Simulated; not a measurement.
**C2HCl2FTi: molecular dynamics (part 1 of 2)**

- system: C2HCl2FTi, SMILES C#[C][Ti]([F])([Cl])[Cl]
- method: RKS revPBE/def2-SVP

The geometry comes from this level: PBE0-D4/def2-TZVP. Figures and captions count atoms from 1; the log counts them from 0 in places.

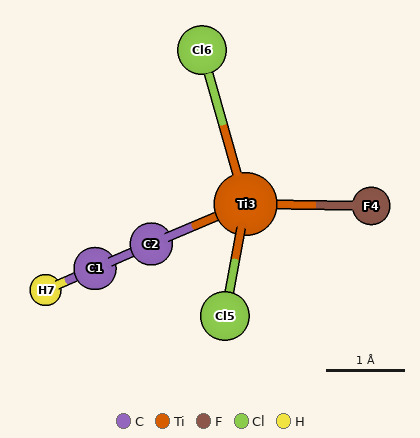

The input geometry (ball-and-stick view, seen at a tilt; atoms are numbered from 1 in the order of the input). Sticks mark near contacts.

## Summary

| quantity | value |
| --- | --- |
| outcome | finished |
| mean temperature over the second half | 840 K |
| trajectory | 50 steps, 25 fs |
| ensemble | nve |
| temperature in the input | 1500 K |
| time step | 0.5 fs |
| potential energy (last step) | −52948.1980 eV |
| SCF solution under orbital rotations (last step) | stable |
| largest force (length of the vector) (last step) | 2.836 eV/Å |
| dipole moment (last step) | 2.20 D |
| hardware | 4 threads of Arm Neoverse V1, 23 GiB of memory available, shared host |
| wall time | 78 s (CPU time 4.9 min) |
| peak memory | 0.19 GiB |

So short a trajectory is not equilibrated.

## Input file
```yaml
crystal:
  periodic: [false, false, false]
  atoms:
    - {symbol: C, position_ang: [1.560028, -1.348883, 0.533980]}
    - {symbol: C, position_ang: [0.657947, -0.598628, 0.219842]}
    - {symbol: Ti, position_ang: [-0.841389, 0.609054, -0.303358]}
    - {symbol: F, position_ang: [-2.187288, -0.371008, -0.785283]}
    - {symbol: Cl, position_ang: [-0.142830, 1.834353, -1.950455]}
    - {symbol: Cl, position_ang: [-1.338561, 1.814585, 1.429218]}
    - {symbol: H, position_ang: [2.353394, -2.007475, 0.810256]}
basis:
  gaussian: {orbitals: def2-SVP}
hamiltonian: {xc: {name: revPBE}}
md: {timestep: 0.5 fs, n_steps: 50, ensemble: nve, temperature: 1500, initial_velocities: maxwell_boltzmann, seed: 374}
```

Command:
```bash
dft run in.yaml --threads 4 --pin off --events-out ev --progress --plain --max-ram 10444MiB
```

## Log
```
Functional definition: revPBE
  name "revPBE"
  cite "Zhang & Yang, Phys. Rev. Lett. 80, 890 (1998) doi:10.1103/PhysRevLett.80.890"
  cite "Perdew, Burke & Ernzerhof, Phys. Rev. Lett. 77, 3865 (1996) doi:10.1103/PhysRevLett.77.3865"
  parameter kappa = 1.245
  parameter beta = 0.06672455060314922
  exchange = pbe_x(kappa = kappa, mu = beta*pi^2/3)
  correlation = pbe_c(beta = beta)
1292 factors; their error is unknown
mean field evaluation 1: about -52940.6645 eV, gradient 5.5e1 eV
mean field evaluation 2: about -52676.5026 eV, gradient 3.4e2 eV
mean field evaluation 4: about -52929.4731 eV, gradient 9.6e1 eV
mean field evaluation 8: about -52948.6381 eV, gradient 5.3e-2 eV
mean field -52948.58651285 eV, -1945.8246645064 hartree, gradient 1.6e-5 eV, S^2 0.000000; 0 other end points of the search recorded, 0 dependent functions left out
the calculation of the forces begins
reference -52948.58663876 eV, -1945.8246691334 hartree; 39, 39 occupied and 75, 75 virtual orbitals, 1292 factors
md step     0: t =     0.00 fs  T =  1500.0 K  F+E_penalty+E_count = -52948.58651285 eV  E_kin = 0.969450 eV  conserved = -52947.61706286 eV  (55 SCF iters)
these checks for a lower state are left out or cut short: starts, cluster_reference, orbital_swaps, neighbouring_geometries, increment
1292 factors; their error is unknown
mean field evaluation 16: about -52948.5759 eV, gradient 6.2e-2 eV
mean field -52948.57595377 eV, -1945.8242764673 hartree, gradient 2.1e-5 eV, S^2 0.000000; 0 other end points of the search recorded, 0 dependent functions left out
the calculation of the forces begins
reference -52948.57607978 eV, -1945.8242810981 hartree; 39, 39 occupied and 75, 75 virtual orbitals, 1292 factors
md step     1: t =     0.50 fs  T =  1483.5 K  F+E_penalty+E_count = -52948.57595377 eV  E_kin = 0.958797 eV  conserved = -52947.61715716 eV  (33 SCF iters)
[... from here on the SCF iterations and repeated set-up lines of each step are left out, up to the last step ...]
md step     2: t =     1.00 fs  T =  1453.7 K  F+E_penalty+E_count = -52948.55657492 eV  E_kin = 0.939530 eV  conserved = -52947.61704531 eV  (33 SCF iters)
md step     3: t =     1.50 fs  T =  1414.2 K  F+E_penalty+E_count = -52948.53075068 eV  E_kin = 0.913967 eV  conserved = -52947.61678328 eV  (33 SCF iters)
md step     4: t =     2.00 fs  T =  1371.8 K  F+E_penalty+E_count = -52948.50306387 eV  E_kin = 0.886574 eV  conserved = -52947.61648991 eV  (33 SCF iters)
md step     5: t =     2.50 fs  T =  1334.1 K  F+E_penalty+E_count = -52948.47847852 eV  E_kin = 0.862198 eV  conserved = -52947.61628052 eV  (33 SCF iters)
md step     6: t =     3.00 fs  T =  1306.4 K  F+E_penalty+E_count = -52948.46056383 eV  E_kin = 0.844344 eV  conserved = -52947.61622013 eV  (33 SCF iters)
md step     7: t =     3.50 fs  T =  1290.6 K  F+E_penalty+E_count = -52948.45043799 eV  E_kin = 0.834119 eV  conserved = -52947.61631874 eV  (33 SCF iters)
md step     8: t =     4.00 fs  T =  1284.3 K  F+E_penalty+E_count = -52948.44657790 eV  E_kin = 0.830036 eV  conserved = -52947.61654223 eV  (35 SCF iters)
md step     9: t =     4.50 fs  T =  1281.9 K  F+E_penalty+E_count = -52948.44533721 eV  E_kin = 0.828506 eV  conserved = -52947.61683087 eV  (35 SCF iters)
md step    10: t =     5.00 fs  T =  1276.2 K  F+E_penalty+E_count = -52948.44189754 eV  E_kin = 0.824783 eV  conserved = -52947.61711471 eV  (34 SCF iters)
md step    11: t =     5.50 fs  T =  1259.6 K  F+E_penalty+E_count = -52948.43141357 eV  E_kin = 0.814091 eV  conserved = -52947.61732280 eV  (35 SCF iters)
md step    12: t =     6.00 fs  T =  1226.7 K  F+E_penalty+E_count = -52948.41018970 eV  E_kin = 0.792798 eV  conserved = -52947.61739163 eV  (34 SCF iters)
md step    13: t =     6.50 fs  T =  1175.1 K  F+E_penalty+E_count = -52948.37673654 eV  E_kin = 0.759461 eV  conserved = -52947.61727593 eV  (35 SCF iters)
md step    14: t =     7.00 fs  T =  1107.1 K  F+E_penalty+E_count = -52948.33248443 eV  E_kin = 0.715509 eV  conserved = -52947.61697560 eV  (35 SCF iters)
md step    15: t =     7.50 fs  T =  1029.3 K  F+E_penalty+E_count = -52948.28179186 eV  E_kin = 0.665239 eV  conserved = -52947.61655329 eV  (35 SCF iters)
md step    16: t =     8.00 fs  T =   951.3 K  F+E_penalty+E_count = -52948.23096512 eV  E_kin = 0.614833 eV  conserved = -52947.61613220 eV  (34 SCF iters)
md step    17: t =     8.50 fs  T =   882.7 K  F+E_penalty+E_count = -52948.18637037 eV  E_kin = 0.570521 eV  conserved = -52947.61584911 eV  (34 SCF iters)
md step    18: t =     9.00 fs  T =   830.2 K  F+E_penalty+E_count = -52948.15234419 eV  E_kin = 0.536559 eV  conserved = -52947.61578495 eV  (35 SCF iters)
md step    19: t =     9.50 fs  T =   795.3 K  F+E_penalty+E_count = -52948.12993880 eV  E_kin = 0.514018 eV  conserved = -52947.61592077 eV  (35 SCF iters)
md step    20: t =    10.00 fs  T =   775.2 K  F+E_penalty+E_count = -52948.11715024 eV  E_kin = 0.500993 eV  conserved = -52947.61615762 eV  (34 SCF iters)
md step    21: t =    10.50 fs  T =   764.3 K  F+E_penalty+E_count = -52948.11036209 eV  E_kin = 0.493981 eV  conserved = -52947.61638123 eV  (35 SCF iters)
md step    22: t =    11.00 fs  T =   757.5 K  F+E_penalty+E_count = -52948.10607176 eV  E_kin = 0.489552 eV  conserved = -52947.61651943 eV  (35 SCF iters)
md step    23: t =    11.50 fs  T =   751.2 K  F+E_penalty+E_count = -52948.10203698 eV  E_kin = 0.485479 eV  conserved = -52947.61655798 eV  (35 SCF iters)
md step    24: t =    12.00 fs  T =   744.3 K  F+E_penalty+E_count = -52948.09755401 eV  E_kin = 0.481030 eV  conserved = -52947.61652439 eV  (35 SCF iters)
md step    25: t =    12.50 fs  T =   737.5 K  F+E_penalty+E_count = -52948.09308430 eV  E_kin = 0.476624 eV  conserved = -52947.61646020 eV  (35 SCF iters)
md step    26: t =    13.00 fs  T =   732.2 K  F+E_penalty+E_count = -52948.08962371 eV  E_kin = 0.473221 eV  conserved = -52947.61640240 eV  (35 SCF iters)
md step    27: t =    13.50 fs  T =   729.9 K  F+E_penalty+E_count = -52948.08810881 eV  E_kin = 0.471732 eV  conserved = -52947.61637637 eV  (35 SCF iters)
md step    28: t =    14.00 fs  T =   731.2 K  F+E_penalty+E_count = -52948.08899141 eV  E_kin = 0.472596 eV  conserved = -52947.61639582 eV  (35 SCF iters)
md step    29: t =    14.50 fs  T =   735.8 K  F+E_penalty+E_count = -52948.09200305 eV  E_kin = 0.475539 eV  conserved = -52947.61646361 eV  (35 SCF iters)
md step    30: t =    15.00 fs  T =   742.0 K  F+E_penalty+E_count = -52948.09610908 eV  E_kin = 0.479539 eV  conserved = -52947.61656958 eV  (35 SCF iters)
md step    31: t =    15.50 fs  T =   747.3 K  F+E_penalty+E_count = -52948.09968796 eV  E_kin = 0.483003 eV  conserved = -52947.61668539 eV  (24 SCF iters)
md step    32: t =    16.00 fs  T =   749.3 K  F+E_penalty+E_count = -52948.10100741 eV  E_kin = 0.484247 eV  conserved = -52947.61676040 eV  (35 SCF iters)
md step    33: t =    16.50 fs  T =   746.2 K  F+E_penalty+E_count = -52948.09903175 eV  E_kin = 0.482301 eV  conserved = -52947.61673060 eV  (35 SCF iters)
md step    34: t =    17.00 fs  T =   739.4 K  F+E_penalty+E_count = -52948.09439610 eV  E_kin = 0.477849 eV  conserved = -52947.61654748 eV  (35 SCF iters)
md step    35: t =    17.50 fs  T =   733.2 K  F+E_penalty+E_count = -52948.09006618 eV  E_kin = 0.473835 eV  conserved = -52947.61623119 eV  (35 SCF iters)
md step    36: t =    18.00 fs  T =   735.0 K  F+E_penalty+E_count = -52948.09095353 eV  E_kin = 0.475055 eV  conserved = -52947.61589856 eV  (35 SCF iters)
md step    37: t =    18.50 fs  T =   752.5 K  F+E_penalty+E_count = -52948.10209203 eV  E_kin = 0.486362 eV  conserved = -52947.61572987 eV  (35 SCF iters)
md step    38: t =    19.00 fs  T =   789.3 K  F+E_penalty+E_count = -52948.12596245 eV  E_kin = 0.510105 eV  conserved = -52947.61585723 eV  (34 SCF iters)
md step    39: t =    19.50 fs  T =   842.2 K  F+E_penalty+E_count = -52948.16058782 eV  E_kin = 0.544326 eV  conserved = -52947.61626185 eV  (35 SCF iters)
md step    40: t =    20.00 fs  T =   902.2 K  F+E_penalty+E_count = -52948.19985363 eV  E_kin = 0.583075 eV  conserved = -52947.61677828 eV  (35 SCF iters)
md step    41: t =    20.50 fs  T =   957.4 K  F+E_penalty+E_count = -52948.23596760 eV  E_kin = 0.618762 eV  conserved = -52947.61720563 eV  (35 SCF iters)
md step    42: t =    21.00 fs  T =   998.1 K  F+E_penalty+E_count = -52948.26246825 eV  E_kin = 0.645047 eV  conserved = -52947.61742089 eV  (35 SCF iters)
md step    43: t =    21.50 fs  T =  1019.2 K  F+E_penalty+E_count = -52948.27612137 eV  E_kin = 0.658709 eV  conserved = -52947.61741263 eV  (35 SCF iters)
md step    44: t =    22.00 fs  T =  1021.0 K  F+E_penalty+E_count = -52948.27715000 eV  E_kin = 0.659904 eV  conserved = -52947.61724587 eV  (34 SCF iters)
md step    45: t =    22.50 fs  T =  1007.7 K  F+E_penalty+E_count = -52948.26828113 eV  E_kin = 0.651274 eV  conserved = -52947.61700678 eV  (24 SCF iters)
md step    46: t =    23.00 fs  T =   985.1 K  F+E_penalty+E_count = -52948.25340911 eV  E_kin = 0.636641 eV  conserved = -52947.61676784 eV  (34 SCF iters)
md step    47: t =    23.50 fs  T =   959.1 K  F+E_penalty+E_count = -52948.23643123 eV  E_kin = 0.619855 eV  conserved = -52947.61657644 eV  (34 SCF iters)
md step    48: t =    24.00 fs  T =   934.6 K  F+E_penalty+E_count = -52948.22046305 eV  E_kin = 0.604006 eV  conserved = -52947.61645689 eV  (34 SCF iters)
md step    49: t =    24.50 fs  T =   914.4 K  F+E_penalty+E_count = -52948.20742015 eV  E_kin = 0.591003 eV  conserved = -52947.61641689 eV  (34 SCF iters)
these checks for a lower state are left out or cut short: starts, cluster_reference, orbital_swaps, neighbouring_geometries, increment
1292 factors; their error is unknown
mean field -52948.19788536 eV, -1945.8103827093 hartree, gradient 2.2e-5 eV, S^2 0.000000; 0 other end points of the search recorded, 0 dependent functions left out
the calculation of the forces begins
reference -52948.19801123 eV, -1945.8103873351 hartree; 39, 39 occupied and 75, 75 virtual orbitals, 1292 factors
1292 factors; their error is unknown
mean field evaluation 384: about -52946.4431 eV, gradient 2.2e1 eV
mean field -52948.19788536 eV, -1945.8103827093 hartree, gradient 2.1e-5 eV, S^2 0.000000; 1 other end points of the search recorded, 0 dependent functions left out
the calculation of the forces begins
reference -52948.19801123 eV, -1945.8103873351 hartree; 39, 39 occupied and 75, 75 virtual orbitals, 1292 factors
md step    50: t =    25.00 fs  T =   899.6 K  F+E_penalty+E_count = -52948.19788536 eV  E_kin = 0.581435 eV  conserved = -52947.61644989 eV  (24 SCF iters)
```

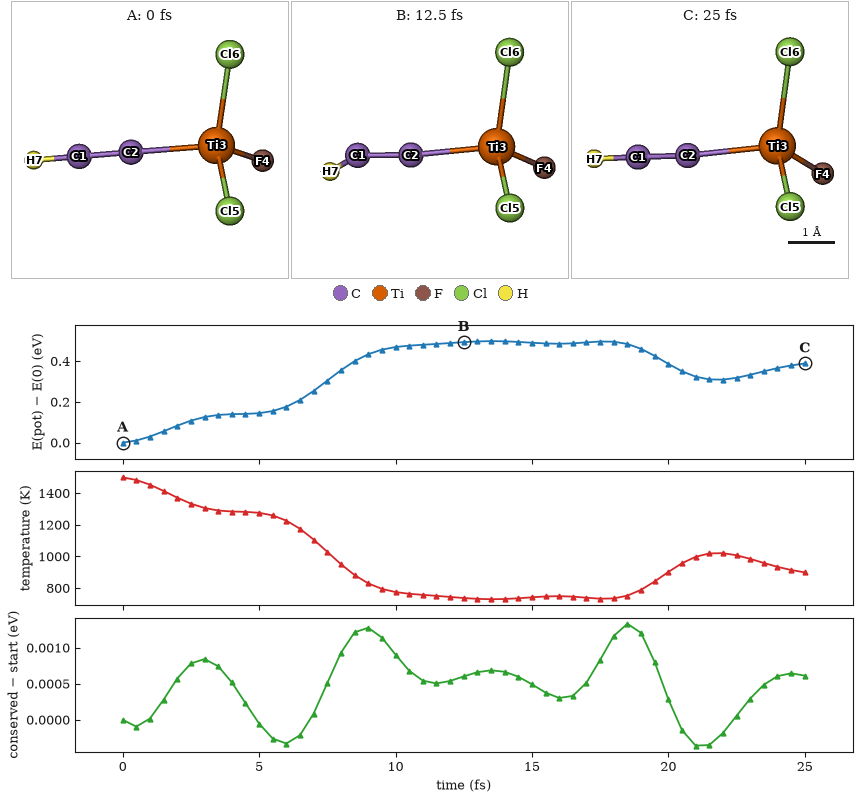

Frames of the molecular dynamics (ball-and-stick, seen at a tilt) above the curves, on which the letters mark them. The trajectory kept here has 51 frames over 25 fs. The temperature starts at 1500 K, ranges from 730 to 1500 K and averages 840 K over the second half. The potential energy ends 0.389 eV above its first value. The conserved quantity stays within 0.0017 eV. After an unweighted best fit of the last frame on the first, the root-mean-square displacement is 0.19 Å.

```
Total energy: -52948.19801123 eV, -1945.8103873351 hartree
Atom 0 at     1.550754    -1.447974     0.532950 Å, force    -0.630046     0.817840    -0.373192 eV/Å
Atom 1 at     0.809382    -0.473909     0.151705 Å, force     1.077894    -2.453891     0.925760 eV/Å
Atom 2 at    -0.894347     0.525520    -0.297232 Å, force     0.057093     0.631982     0.952524 eV/Å
Atom 3 at    -2.146383    -0.484584    -1.038147 Å, force     0.327213     0.229809     0.542064 eV/Å
Atom 4 at    -0.197456     1.828874    -1.846621 Å, force     0.168627     0.343906    -0.531444 eV/Å
Atom 5 at    -1.278231     1.994159     1.474414 Å, force    -0.010247    -1.081110    -0.966141 eV/Å
Atom 6 at     2.202682    -2.328102     0.868232 Å, force    -0.990534     1.511464    -0.549570 eV/Å
Dipole moment:     0.193295    -0.413846     0.039188 e Å
```

## Trajectory as extended XYZ (Å, eV, eV/Å), 28 of the 51 frames kept, from step=0 to step=50
```
7
Properties=species:S:1:pos:R:3:forces:R:3 step=0 time_fs=0.0 energy=-52948.58651 temperature=1500.0
C     1.5600   -1.3489    0.5340    1.5159  -1.2647   0.5280
C     0.6579   -0.5986    0.2198   -1.7763   1.4794  -0.6187
Ti   -0.8414    0.6091   -0.3034    0.0388  -0.0747   0.0134
F    -2.1873   -0.3710   -0.7853   -0.3018  -0.2202  -0.1081
Cl   -0.1428    1.8344   -1.9505    0.1429   0.2464  -0.3534
Cl   -1.3386    1.8146    1.4292   -0.1119   0.2420   0.3671
H     2.3534   -2.0075    0.8103    0.4924  -0.4083   0.1715
7
Properties=species:S:1:pos:R:3:forces:R:3 step=2 time_fs=1.0 energy=-52948.55658 temperature=1453.7
C     1.5582   -1.3400    0.5373    2.8634  -2.7059   0.9251
C     0.6646   -0.5974    0.2153   -2.4944   2.1824  -0.8527
Ti   -0.8410    0.6056   -0.3050   -0.1180  -0.1046   0.1676
F    -2.1880   -0.3770   -0.7971   -0.1826  -0.1395  -0.0545
Cl   -0.1461    1.8323   -1.9438    0.1751   0.2953  -0.4239
Cl   -1.3363    1.8231    1.4324   -0.0817   0.1428   0.2375
H     2.3240   -2.0815    0.7802   -0.1617   0.3295   0.0009
7
Properties=species:S:1:pos:R:3:forces:R:3 step=4 time_fs=2.0 energy=-52948.50306 temperature=1371.8
C     1.5587   -1.3333    0.5414    3.5900  -3.7496   1.0887
C     0.6694   -0.5945    0.2100   -2.7350   2.4771  -0.9310
Ti   -0.8406    0.6022   -0.3067   -0.3019  -0.1139   0.3044
F    -2.1888   -0.3831   -0.8089   -0.0664  -0.0614  -0.0011
Cl   -0.1493    1.8303   -1.9372    0.2079   0.3460  -0.4957
Cl   -1.3340    1.8317    1.4356   -0.0532   0.0475   0.1155
H     2.2932   -2.1524    0.7502   -0.6413   1.0543  -0.0808
7
Properties=species:S:1:pos:R:3:forces:R:3 step=6 time_fs=3.0 energy=-52948.46056 temperature=1306.4
C     1.5620   -1.3296    0.5463    3.4251  -4.0436   0.9339
C     0.6719   -0.5896    0.2040   -2.3624   2.2460  -0.7877
Ti   -0.8403    0.5988   -0.3083   -0.5131  -0.0978   0.4228
F    -2.1896   -0.3891   -0.8207    0.0441   0.0119   0.0512
Cl   -0.1525    1.8285   -1.9307    0.2412   0.3981  -0.5684
Cl   -1.3318    1.8403    1.4388   -0.0268  -0.0432   0.0018
H     2.2565   -2.2133    0.7195   -0.8082   1.5286  -0.0536
```
